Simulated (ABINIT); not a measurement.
# Quasiparticle gap of AlAs (F-43m) in ABINIT

How does a plane-wave GW calculation on AlAs (F-43m) run from the first input to the gap?

Program: ABINIT 10.8.3. Level of theory: LDA and many-body steps on it, plane waves. Results are calculated unless marked as measured.

**The experiments to reproduce.**

- Gap 3.018 eV: lowest direct gap at Gamma; earlier measurement quoted from literature, technique not stated; 300 K; bulk crystal (pure AlAs, literature value used as model input) (quoted in “Simultaneous Measurement of Mid-Infrared Refractive Indices in Thin-Film Heterostructures: Methodology and Results for GaAs/AlGaAs”, 2023, arxiv:2301.08293).

## Step 1: Starting point

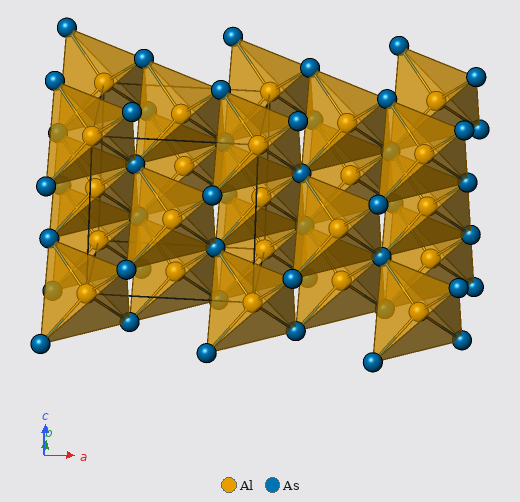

The starting structure, seen slightly off an axis (aluminium orange, arsenic blue). 2×1×1 cells are drawn. This picture shows the conventional cell, with its axes. Some periodic images of atoms are drawn too.

The cell and positions come from the Crystallography Open Database and are kept as given unless a step says otherwise.

## Step 2: Ground state

This step: ABINIT 10.8.3; DFT, LDA, plane waves, norm-conserving pseudopotentials.

The ground-state density comes first.

The input, run.abi:

```
acell 3*1.0 Angstrom
rprim 
  0.000000000000 2.830400000000 2.830400000000
  2.830400000000 0.000000000000 2.830400000000
  2.830400000000 2.830400000000 -0.000000000000
ntypat 2
znucl 13 33
natom 2
typat 1 2
xred 
  0.000000000000 0.000000000000 0.000000000000
  0.250000000000 0.250000000000 0.250000000000
pp_dirpath "pseudos"
pseudos "Al.upf, As.upf"
ecut 34
ngkpt 6 6 6
nshiftk 1
shiftk 0 0 0
kptopt 1
chksymbreak 0
nband 14
occopt 1
tolvrs 1e-10
nstep 60
prtwf 0
optforces 0
optstress 0
indata_prefix "in"
outdata_prefix "out"
tmpdata_prefix "tmp"
```

The run is started by

```bash
$ OMP_NUM_THREADS=1 mpirun -n 4 abinit run.abi > log
```

Numbers of over 12 decimals in the logs are rounded to 6 here.

The program printed:

```text
.Version 10.8.3 of ABINIT. v10.8.2 released Aug 2026.

 Symmetries : space group F-4 3 m (#216); Bravais cF (face-center cubic)
================================================================================
 Values of the parameters that define the memory need of the present run
     intxc =       0    ionmov =       0      iscf =       7    lmnmax =       6
     lnmax =       6     mgfft =      40  mpssoang =       3    mqgrid =    3001
     natom =       2  nloc_mem =       1    nspden =       1   nspinor =       1
    nsppol =       1      nsym =      24    n1xccc =    2501    ntypat =       2
    occopt =       1   xclevel =       1
-    mband =          14        mffmem =           1         mkmem =           4
       mpw =        2909          nfft =       64000          nkpt =          16
================================================================================
  Rough estimation (10% accuracy) of disk space for files :
================================================================================

--------------------------------------------------------------------------------
------------- Echo of variables that govern the present computation ------------
--------------------------------------------------------------------------------
 -outvars: echo values of preprocessed input variables --------
            acell      1.8897261259E+00  1.8897261259E+00  1.8897261259E+00 Bohr

      chksymbreak           0
             ecut      3.40000000E+01 Hartree
-          fftalg         312

              ixc       -1012
              kpt      0.00000000E+00  0.00000000E+00  0.00000000E+00
                       1.66666667E-01  0.00000000E+00  0.00000000E+00
                       3.33333333E-01  0.00000000E+00  0.00000000E+00
                       5.00000000E-01  0.00000000E+00  0.00000000E+00
                       1.66666667E-01  1.66666667E-01  0.00000000E+00
                       3.33333333E-01  1.66666667E-01  0.00000000E+00
                       5.00000000E-01  1.66666667E-01  0.00000000E+00
                      -3.33333333E-01  1.66666667E-01  0.00000000E+00
                      -1.66666667E-01  1.66666667E-01  0.00000000E+00
   [... 5 further rows ...]
                      -3.33333333E-01  3.33333333E-01  1.66666667E-01
                      -3.33333333E-01  5.00000000E-01  1.66666667E-01
         kptrlatt        6    0    0      0    6    0      0    0    6
          kptrlen      4.53850618E+01
P           mkmem           4
            natom           2
            nband          14
            ngfft          40      40      40
             nkpt          16
            nstep          60
             nsym          24
           ntypat           2
              occ      2.000000  2.000000  2.000000  2.000000  2.000000  2.000000
                       2.000000  2.000000  2.000000  0.000000  0.000000  0.000000
                       0.000000  0.000000
        optforces           0
        optstress           0
            prtwf           0
            rprim      0.0000000000E+00  2.8304000000E+00  2.8304000000E+00
[...]
spgroup         216

           tolvrs      1.00000000E-10

             xred      0.0000000000E+00  0.0000000000E+00  0.0000000000E+00
[...]
znucl       13.00000   33.00000

================================================================================

 chkinp: Checking input parameters for consistency.

================================================================================
== DATASET  1 ==================================================================
-   mpi_nproc: 4, omp_nthreads: 1 (-1 if OMP is not activated)

--- !DatasetInfo
iteration_state: {dtset: 1, }
dimensions: {natom: 2, nkpt: 16, mband: 14, nsppol: 1, nspinor: 1, nspden: 1, mpw: 2909, }
cutoff_energies: {ecut:  34.0, pawecutdg:  -1.0, }
electrons: {nelect:   1.80000000E+01, charge:   0.00000000E+00, occopt:   1.00000000E+00, tsmear:   1.00000000E-02, }

 Real(R)+Recip(G) space primitive vectors, cartesian coordinates (Bohr,Bohr^-1):
 R(1)=  0.0000000  5.3486808  5.3486808  G(1)= -0.0934810  0.0934810  0.0934810
 R(2)=  5.3486808  0.0000000  5.3486808  G(2)=  0.0934810 -0.0934810  0.0934810
 R(3)=  5.3486808  5.3486808  0.0000000  G(3)=  0.0934810  0.0934810 -0.0934810
 Unit cell volume ucvol=  3.0603426E+02 bohr^3
 Angles (23,13,12)=  6.00000000E+01  6.00000000E+01  6.00000000E+01 degrees

 getcut: wavevector=  0.0000  0.0000  0.0000  ngfft=  40  40  40
         ecut(hartree)=     34.000   => boxcut(ratio)=   2.01462

--- Pseudopotential description ------------------------------------------------
- Al Generated using ONCVPSP code by D. R. Hamann
- 13.00000   3.00000  180309                  znucl, zion, pspdat
12 -1012 2 -1 1854                            pspcod,pspxc,lmax,lloc,mmax
     nproj     2     2     2
  pspatm : epsatm=    0.57439143
         --- l  ekb(1:nproj) -->
[...]
pspatm: atomic psp has been read  and splines computed

- As Generated using ONCVPSP code by D. R. Hamann
- 33.00000  15.00000  180309                  znucl, zion, pspdat
12 -1012 2 -1 1326                            pspcod,pspxc,lmax,lloc,mmax
     nproj     2     2     2
  pspatm : epsatm=   28.05037194
         --- l  ekb(1:nproj) -->
[...]
2   -9.901684   -4.018623
 pspatm: atomic psp has been read  and splines computed

   5.15245741E+02                                ecore*ucvol(ha*bohr**3)
--------------------------------------------------------------------------------

_setup2: Arith. and geom. avg. npw (full set) are    2900.005    2899.988

================================================================================

--- !BeginCycle
iteration_state: {dtset: 1, }
solver: {iscf: 7, nstep: 60, nline: 4, wfoptalg: 0, }
tolerances: {tolvrs: 1.00E-10, }

     iter   Etot(hartree)      deltaE(h)  residm     vres2
 ETOT  1  -107.46170568116    -1.075E+02 1.423E+00 2.177E+01
 ETOT  2  -108.35627685261    -8.946E-01 5.245E-02 3.720E+01
 ETOT  3  -108.36269989926    -6.423E-03 8.683E-03 6.991E+00
 ETOT  4  -108.36414795227    -1.448E-03 4.280E-03 2.029E-02
 ETOT  5  -108.36415183941    -3.887E-06 3.374E-03 2.601E-03
 ETOT  6  -108.36415220582    -3.664E-07 1.154E-03 6.093E-04
 ETOT  7  -108.36415231861    -1.128E-07 1.252E-03 8.411E-06
 ETOT  8  -108.36415232017    -1.560E-09 2.823E-04 3.489E-08
 ETOT  9  -108.36415232018    -1.322E-11 2.588E-04 1.782E-10
 ETOT 10  -108.36415232018     1.847E-12 5.482E-05 4.197E-13

 At SCF step   10       vres2   =  4.20E-13 < tolvrs=  1.00E-10 =>converged.

--- !ResultsGS
iteration_state: {dtset: 1, }
comment   : Summary of ground state results
lattice_vectors:
- [  0.0000000,   5.3486808,   5.3486808, ]
- [  5.3486808,   0.0000000,   5.3486808, ]
- [  5.3486808,   5.3486808,  -0.0000000, ]
lattice_lengths: [   7.56418,    7.56418,    7.56418, ]
lattice_angles: [ 60.000,  60.000,  60.000, ] # degrees, (23, 13, 12)
lattice_volume:   3.0603426E+02
convergence: {deltae:  1.847E-12, res2:  4.197E-13, residm:  5.482E-05, diffor:  0.000E+00, }
etotal    :  -1.08364152E+02
entropy   :   0.00000000E+00
fermie    :   1.36295806E-01
cartesian_stress_tensor: null
pressure_GPa: null
xred      :
- [  0.0000E+00,   0.0000E+00,   0.0000E+00, Al]
- [  2.5000E-01,   2.5000E-01,   2.5000E-01, As]
cartesian_forces: null
force_length_stats: {min: null, max: null, mean: null, }

 Integrated electronic density in atomic spheres:
 ------------------------------------------------
 Atom  Sphere_radius  Integrated_density
    1        2.00000          0.89766213
    2        2.00000         12.43672547
================================================================================

 ----iterations are completed or convergence reached----

 Mean square residual over all n,k,spin=   37.836E-08; max=  54.819E-06
 reduced coordinates (array xred) for    2 atoms
       0.000000000000      0.000000000000      0.000000000000
       0.250000000000      0.250000000000      0.250000000000
 rms dE/dt=  0.0000E+00; max dE/dt=  0.0000E+00; dE/dt below (all hartree)
    1       0.000000000000      0.000000000000      0.000000000000
    2       0.000000000000      0.000000000000      0.000000000000

 cartesian coordinates (angstrom) at end:
    1      0.000000     0.000000     0.000000
    2      1.415200     1.415200     1.415200
 length scales=  1.889726125908  1.889726125908  1.889726125908 bohr
              =  1.000000000000  1.000000000000  1.000000000000 angstroms
 prteigrs : about to open file out_EIG
 Fermi (or HOMO) energy (hartree) =   0.13630   Average Vxc (hartree)=  -0.35131
 Eigenvalues (hartree) for nkpt=  16  k points:
 kpt#   1, nband= 14, wtk=  0.00463, kpt=  0.0000  0.0000  0.0000 (reduced coord)
  -1.13540   -1.13540   -1.13540   -1.13497   -1.13497   -0.30167    0.13630    0.13630
   0.13630    0.20372    0.29299    0.29299    0.29299    0.45382
 prteigrs : prtvol=0 or 1, do not print more k-points.

--- !EnergyTerms
iteration_state     : {dtset: 1, }
comment             : Components of total free energy in Hartree
kinetic             :  7.68045995159480E+01
hartree             :  3.74650109435325E+01
xc                  : -2.44878598187595E+01
Ewald energy        : -5.35193629854688E+01
psp_core            :  1.68362112340725E+00
local_psp           : -9.59838251924777E+01
non_local_psp       : -5.03263359063583E+01
total_energy        : -1.08364152320177E+02
total_energy_eV     : -2.94873880400264E+03
band_energy         : -1.16408671593744E+01

== END DATASET(S) ==============================================================
================================================================================

 -outvars: echo values of variables after computation  --------
           etotal     -1.0836415232E+02
            nband          14
             nkpt          16
          spgroup         216
 [... the other variables as echoed above ...]

 Calculation completed.
```

It took 7 s on 4 MPI ranks of Arm Neoverse V2, shared host; peak memory 0.29 GiB.

This step gave:

* total energy: -2948.7388 eV
* gap: 1.351 eV
* k of the valence top: 0, 0, 0
* k of the conduction bottom: 0.5, 0.5, 0
* least direct gap: 1.835 eV

The gap is indirect, with the least direct gap 0.48 eV higher.

[end of part 1 of 3]

[Paths, hosts, dates, memory and timing lines, banners, echoed tables and standing remarks are left out of the program output.]

[Logs are printed without paths, hosts, clocks, repeated set-up lines and the standing remarks that a program may print on its own settings, such as how far it seeks lower states.]

[Runs of the session that timed out or met a known fault of the program may be left out.]

[Hosts, paths, dates, database ids (printed as entryN), source tags and the programs' standing remarks are cut or masked in the printed files.]

[G0W0 gaps are taken among the corrected bands and points alone; a level outside them can change the order at an edge.]

[Where the unnamed code stands beside ABINIT at settings called matched, ABINIT's density can come from a denser mesh and the files from another edition; pairs whose starting gaps differed by over 0.03 eV were left out, so agreement reads better than it is.]
